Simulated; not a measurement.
# Atomic motion in the optical modes of BaZrO₃

BaZrO₃, cubic, space group Pm3̄m (No. 221); a = 4.148 Å. Drawn are three of the zone-centre modes. The arrows give direction and relative size of each atom's displacement. Modes computed with LDA by density-functional perturbation theory on 2 × 2 × 2 wavevectors, at the computed lattice constants.

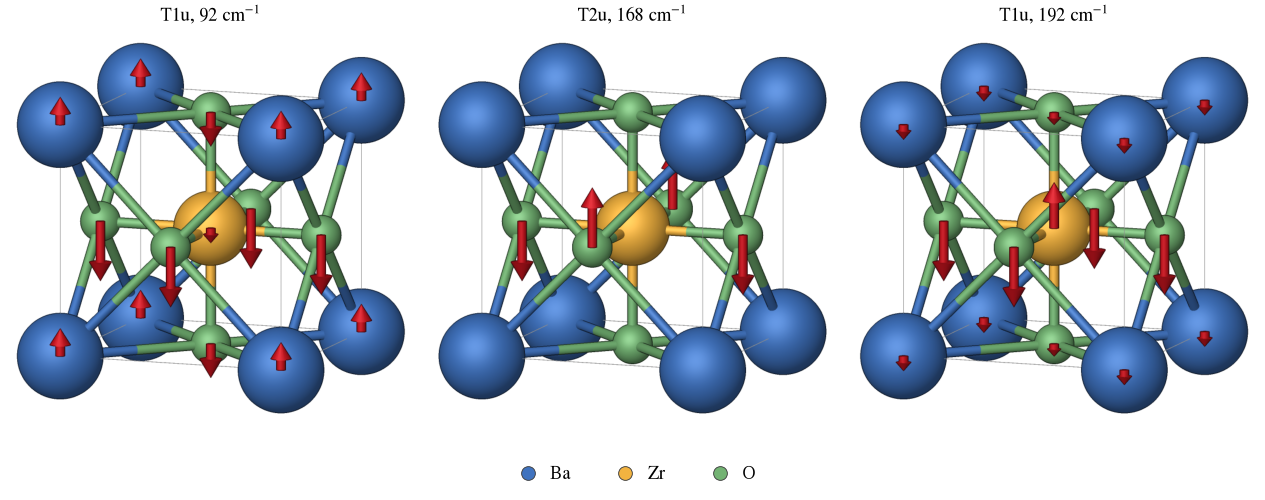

- The T1u mode at 92 cm⁻¹ is threefold, so the motion can also point elsewhere; in it O has 51 % of the kinetic energy. It absorbs infrared light.
- The T2u mode at 168 cm⁻¹ is threefold, so the motion can also point elsewhere; in it the Ba atom and the Zr atom stay at rest and the O atoms move. It absorbs no infrared light.
- The T1u mode at 192 cm⁻¹ is threefold, so the motion can also point elsewhere; in it Zr has 57 % of the kinetic energy. It absorbs infrared light.
- For polar vibrations these are the transverse frequencies; the longitudinal partner, which the crystal's own electric field lifts, lies higher.

Away from the zone centre this structure has imaginary frequencies with LDA, so it isn't stable at this level.

Run time: 7.3 s on 1 × NVIDIA GB200 (shared by up to 2 runs) with 18 threads of Arm Neoverse V2, shared host (DFPT phonons, LDA, BaZrO3, 5 atoms, k-mesh 6×6×6, cutoff 420 eV, q-mesh 2×2×2).
